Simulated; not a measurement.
System: a (100) slab cut from Mg (P6_3/mmc), 12 atoms in the cell, the slab at its places in the relaxed adsorbed structure.

```yaml
crystal:
  lattice:
    - [6.29750, 0.00000, 0.00000]
    - [0.00000, 5.05459, 0.00000]
    - [0.00000, 0.00000, 24.39946]
  atoms:
    - { symbol: Mg, position: [0.50000, 0.75000, 0.32788] }
    - { symbol: Mg, position: [0.00000, 0.75000, 0.32788] }
    - { symbol: Mg, position: [0.75000, 0.25000, 0.36513] }
    - { symbol: Mg, position: [0.25000, 0.25000, 0.36513] }
    - { symbol: Mg, position: [0.75000, 0.75000, 0.43964] }
    - { symbol: Mg, position: [0.25000, 0.75000, 0.43964] }
    - { symbol: Mg, position: [0.00001, 0.24428, 0.47544] }
    - { symbol: Mg, position: [0.49998, 0.25576, 0.47545] }
    - { symbol: Mg, position: [0.00017, 0.74101, 0.54776] }
    - { symbol: Mg, position: [0.50009, 0.75896, 0.54777] }
    - { symbol: Mg, position: [0.25018, 0.25008, 0.58520] }
    - { symbol: Mg, position: [0.75023, 0.24995, 0.58517] }
```

Computed with an electronic-structure code: DFT PBE+D3(BJ), scalar-relativistic, plane waves, PAW, no spin polarisation, 3×4×1 k mesh, 420 eV cutoff, Gaussian smearing of 0.1 eV.

What does the potential across the slab give for the work function?

The work function is 3.53 eV, the same on both faces. The two vacuum levels agree, so the slab has no net dipole along its normal. The outermost atoms are 6.3 Å apart, which leaves 18.1 Å of vacuum in a cell 24.4 Å high.

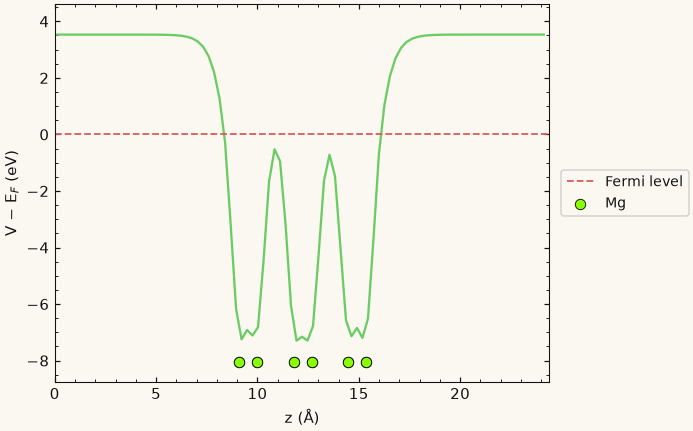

Plane-averaged electrostatic potential energy of an electron across the slab; circles at the bottom mark the heights of the atoms.

The PBE+D3(BJ) single point behind this (12 atoms in its input) took 9.3 s of wall time on 4 threads of Intel Xeon Platinum 8488C (Sapphire Rapids), with a peak memory of 1.4 GiB. Command: `dft run input.yaml --threads 4 --pin off --max-ram 12288MiB --backend cpu --events-out ev --progress --plain --runs-dir out`. The host was shared, so the time is rough. The program was a development build.
